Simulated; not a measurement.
# Charge state +1 of Cu_i (void) in ZnO (P6_3mc), part 2 of 2

How does the lattice of ZnO (P6_3mc) respond to Cu_i (void) at charge +1, and which states lie at the filling edge? The model is a cell of 72 host atoms with 1 Cu put in.

Plane-wave PAW DFT, r2SCAN; relaxation and single points of a defect supercell at fixed charge in a uniform background.

So far: Set-up; Relaxation, r2SCAN.

## Step 3: Single point on the relaxed structure

Level of this step: plane-wave PAW DFT, r2SCAN; single point of a charged defect supercell on the structure relaxed with r2SCAN; PAW set soft_1.

Defect states can disperse in a cell of this size, so the energy is taken again at a 2×2×2 shifted mesh, on the relaxed structure. This run also reports how far each state near the gap is spread.

The sampling is now a 2×2×2 shifted mesh.

Input file qp1.point/input.yaml:

```yaml
crystal:
  checkpoint: "../qp1.relax.run"
  host: checkpoint
total_charge: 1
basis:
  ecutwfc: 500
  xc_grid: 2
hamiltonian:
  xc: r2scan
  pseudopotentials: { kind: paw, paw: { folder: soft_1 } }
kpoints:
  mp_grid: { grid: [2, 2, 2], shift: [0.5, 0.5, 0.5] }
scf:
  occupations: { method: fermi_dirac, width: 0.01 }
  max_iter: 80
output:
  forces: true
  eigenvalues: true
  charged_corrections:
    epsilon: [5.3, 5.3, 5.34]
    static_epsilon: [10.07, 10.07, 10.93]
    defect_position: [0.666667, 0.666667, 0.095078]
  eigenstates: { localisation: true }
  populations: true
  band_densities: [{ bands: [v1, v1] }, { bands: [c1, c1] }]
  write_density: true
  write_potential: true
  volumetric_format: npy
  elf: true
checkpoint:
  read: "../qp1.relax.run"
  write: "../qp1.point.run"
  compress: false
  write_wavefunctions: false
  write_every: 100000
```

Launch:

```bash
> dft run input.yaml --threads 4 --pin off --max-ram 15073MiB --backend cpu --events-out ev --progress --plain --runs-dir out
```

Numbers of over 12 decimals in the logs are rounded to 6 here.

What it wrote:

```text
[...]
crystal.checkpoint: the structure is that of <dir>, a `relax` run, at its step 6: its result, under r2scan at a charge of 1 e; 73 atoms read, 0 with a starting moment; crystal.structure_sha256 for this input is
[...]
Crystal: 73 atoms, lattice volume = 850.248 Å³
Basis set: ecut = 500 eV, 21561 PW (Γ), exchange–correlation on 144×144×160 points (8 copies of the dense FFT grid, shifted against one another)
Bands: 406, of which v1, the nominal top of the filled ones, is band 333 counted from 1 (332 counted from 0)
Symmetry: 1 space group operations
[...]
k-points: 4 of 8 (time reversal used)
[...]
Stability of the state it starts from, as read at its close in the unpolarized treatment: not read negative (Ritz values of 1 − χ₀K, real part plus size of imaginary part, from 1.1 to 1.1, by its mixing steps under no symmetry)
[...]
SCF iter   8: F=-146854.516449 eV  HF=-146854.516449 eV  |F-HF|=2.19e-8  |Δ(HF+E_count)|=   3.83e-8  Δρ=2.36e-6  dr2=3.70e-8  dr2_τ=2.30e-9  ethr=1.50e-11  ⟨swp⟩=8.0  Hψ=9500  notcnv=0
SCF 1 converged in 8 iterations: F = -146854.516449 eV  dr2 = 3.70e-8
[...]
SCF converged after 8 iterations
Free energy (F): -146854.516449 eV
[...]
Internal energy: -146854.516449 eV  (E = F + TS)
E sigma→0 (E₀):  -146854.516449 eV
Fermi energy:    8.442317 eV
[...]
--- Forces (eV/Å), atoms counted from 1 ---
  atom   1  Zn    -0.01120787     0.00648069     0.00483898
  atom   2  Zn     0.01523531    -0.00784105     0.00874310
  [... 31 atoms left out ...]
  atom  34  Zn     0.00530776    -0.00826873     0.00215004
  [... 1 atom left out ...]
  atom  36  O      0.00402128     0.01373011     0.00603129
  [... 2 atoms left out ...]
  atom  39  O      0.00161612     0.00125252    -0.01289704
  [... 7 atoms left out ...]
  atom  47  O      0.00193457    -0.00242065    -0.00159222
  [... 10 atoms left out ...]
  atom  58  Zn     0.00654001    -0.00372580     0.00472797
  [... 1 atom left out ...]
  atom  60  O     -0.01098628     0.00626367    -0.00663198
  [... 5 atoms left out ...]
  atom  66  Zn     0.01032281     0.00185687     0.00382065
  [... 1 atom left out ...]
  atom  68  O     -0.01058428    -0.00355930     0.00697673
  [... 2 atoms left out ...]
  atom  71  O     -0.00137464    -0.00157827    -0.01474609
  [... 1 atom left out ...]
  atom  73  Cu     0.01158682    -0.01548170    -0.00634784
  max |Σ_I F_I| component: 5.56e-3 eV/Å
[...]
F Makov-Payne    = n/a  (the rows are of the electrons' constant alone; dft place-levels tells what screens the charge)
[...]
--- Band table (eV) ---
[...]
[... further k-points left out ...]
--- Löwdin populations: 73 sites ---
  site symbol       q [e]
     0     Zn     10.5128
     1     Zn     10.5104
  [... 31 atoms left out ...]
    33     Zn     10.5297
  [... 1 atom left out ...]
    35      O      7.2641
  [... 2 atoms left out ...]
    38      O      7.2964
  [... 7 atoms left out ...]
    46      O      7.2965
  [... 10 atoms left out ...]
    57     Zn     10.5296
  [... 1 atom left out ...]
    59      O      7.2652
  [... 5 atoms left out ...]
    65     Zn     10.5298
  [... 1 atom left out ...]
    67      O      7.2636
  [... 2 atoms left out ...]
    70      O      7.2964
  [... 1 atom left out ...]
    72     Cu     18.3941
  spilling = 0.009037 (of n_electrons = 666.000000)
--- Band densities, each state counted as filled ---
  window                                       electrons  max residual (eV)  cut levels
  bands: [v1, v1]                               2.000000             2.1e-9           0
  bands: [c1, c1]                               2.000000             1.1e-4           0
```

The job ended after 3 min (4 threads of Arm Neoverse V2, shared host; peak memory 7.6 GiB; 12 min of CPU time).

The column dr2 measures how far the density is from self-consistency, as an energy; F and HF (Harris–Foulkes) agree once it is small.

Under r2SCAN at a 2×2×2 shifted mesh the largest force component on this structure is 0.02 eV/Å.

From eigenstates.tsv, first k-point; energies on the run's zero. The participation number counts the atoms that a state is spread over, of 73; bands count from 0.

```tsv
spin	band	energy (eV)	occupation	participation	largest share on	share
both	327	6.960	2.00	23.9	Cu73	0.17
both	328	6.984	2.00	15.4	Cu73	0.23
both	329	7.130	2.00	2.6	Cu73	0.62
both	330	7.158	2.00	2.6	Cu73	0.61
both	331	7.661	2.00	2.1	Cu73	0.69
both	332	7.729	2.00	2.3	Cu73	0.65
both	333	9.698	0.00	66.2	Cu73	0.04
both	334	10.481	0.00	52.1	Cu73	0.06
both	335	10.674	0.00	60.5	Zn57	0.03
both	336	10.875	0.00	65.6	O35	0.02
both	337	11.449	0.00	57.3	O8	0.03
```

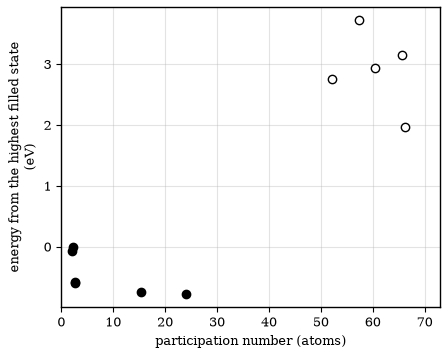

States next to the filling edge at the first k-point: energy against spread. Filled marks are occupied, open marks empty.

Under r2SCAN at the first k-point of a 2×2×2 shifted mesh, the highest filled state is spread over 2 of 73 atoms, and the lowest empty one, 1.97 eV above it, is spread over 66 of 73 atoms.

Valence electrons by atom (Löwdin), nearest atoms first, with the excess over far atoms of the same element, which can also hold differences between inequivalent host sites (the log counts sites from 0):

```tsv
atom	distance from the centre (Å)	electrons	excess
Cu73	0.39	18.394	-
O36	2.14	7.264	-0.047
O68	2.15	7.264	-0.047
O60	2.15	7.265	-0.046
Zn34	2.23	10.530	0.016
Zn58	2.24	10.530	0.016
Zn66	2.24	10.530	0.017
O39	2.47	7.296	-0.015
```

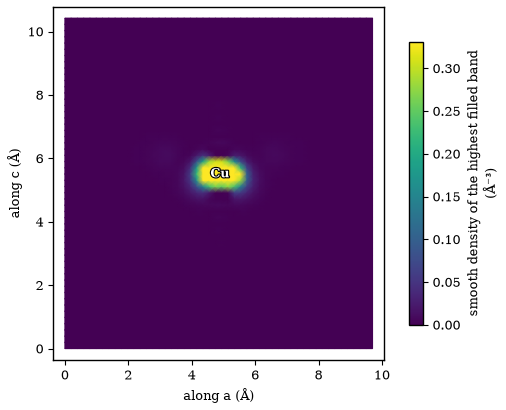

Smooth density of the highest filled band in the ac plane at fractional y = 0.667, through the centre, with atoms of Cu within 0.45 Å of it.

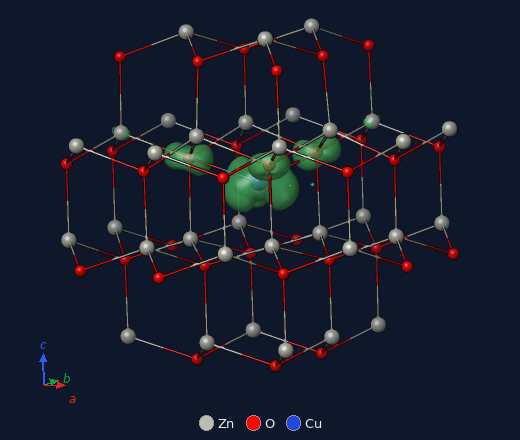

Surface of smooth density of the highest filled band = 0.058 Å⁻³, which holds about 70 % of the integral of its size. Atoms within 5.5 Å of the centre are drawn.

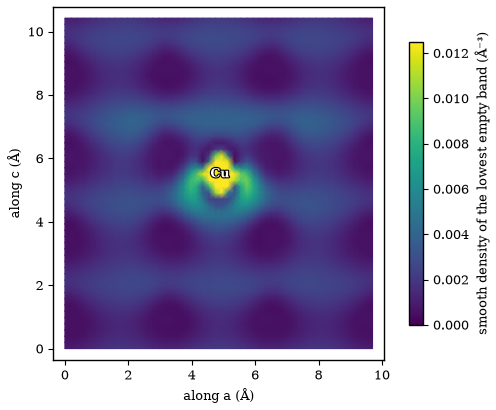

Smooth density of the lowest empty band in the ac plane at fractional y = 0.667, through the centre, with atoms of Cu within 0.45 Å of it.

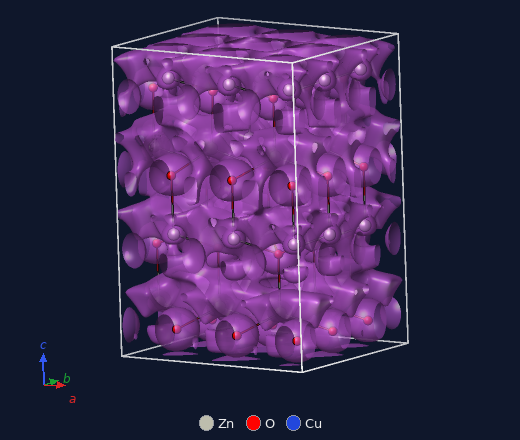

Surface of smooth density of the lowest empty band = 0.0019 Å⁻³, which holds about 70 % of the integral of its size. Bonds to atoms that aren't drawn are left out.

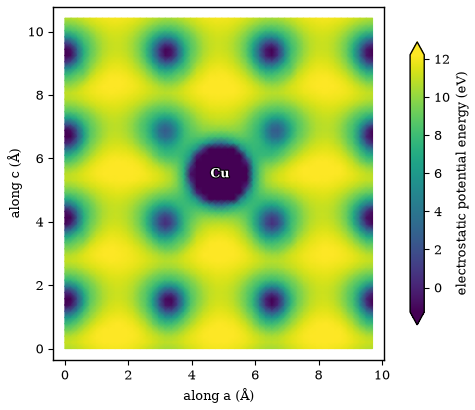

Electrostatic potential energy in the ac plane at fractional y = 0.667, through the centre, with atoms of Cu within 0.45 Å of it. With pseudopotentials it is smooth inside the atoms' cores, unlike the true potential.

From the caveats of place-levels on the r2SCAN run of this state at a 2×2×2 shifted mesh, each cut to its opening words:

- charge +1: it parts from the run at its places by a charge that spreads by about 2.9 Å along one vector (1.5 Å or more is wide), by its potential at epsilon [5.3, 5.3, [...]
- charge +1: its displacements don't fall off away from the defect: farther atoms stand 0.023 Å off the host's places

## Step 4: What came out

| Quantity | Value |
| --- | --- |
| charge | +1 |
| total moment | none, the run has no spin polarisation |
| energy gained in the first finished relaxation of this state as set up | 2.66 eV, from the start as set up |
| largest displacement from the places given at the start | 0.38 Å |
| neighbours of Cu73 | O 2.00, O 2.00, O 2.01, Zn 2.41, Zn 2.42, Zn 2.42, Zn 2.45, Zn 2.45, Zn 2.45 Å |
| highest filled state at the first k-point | spread over 2 of 73 atoms |
| lowest empty state at the first k-point | 1.97 eV above it, spread over 66 of 73 atoms |

What this shows: At charge +1 the cell relaxes by 2.66 eV from its start (a figure that depends in part on that start) in its first finished relaxation; after the last one (r2SCAN) atoms stand up to 0.38 Å from the places given at the start; at the first k-point the highest filled state is spread over 2 of 73 atoms and the lowest empty one lies 1.97 eV above it. place-levels (r2SCAN) holds charge +1 at 0 μB, and puts (+2/+1) at 0.00 eV (with band filling) and (+1/0) at 1.26 eV (with band filling) above the valence top, with a gap of 1.23 eV. The energy fell by 2.656 eV from the randomly displaced start; against the sites as typed, Cu73 ends farthest off, by 0.38 Å, once the mean shift is taken out. Against a neutral run at the same places, place-levels reads the difference in charge as wide (2.91 Å where it is widest against the cell, wide from 1.46 Å); the carrier so read can be that of either run. What this leaves open: r2SCAN makes the gap too small and tends to spread out bound carriers.

[Logs are printed without paths, hosts, clocks, repeated set-up lines and the standing remarks that a program may print on its own settings, such as how far it seeks lower states.]

[Hosts, paths, dates, database ids (printed as entryN), source tags and the programs' standing remarks are cut or masked in the printed files.]

[A defect's name tells the site on which it was built; relaxed atoms can leave that site.]

[For some hosts the program warned that the k-mesh of the response run may be too coarse for force constants and the static dielectric constant; such warnings are not shown here.]
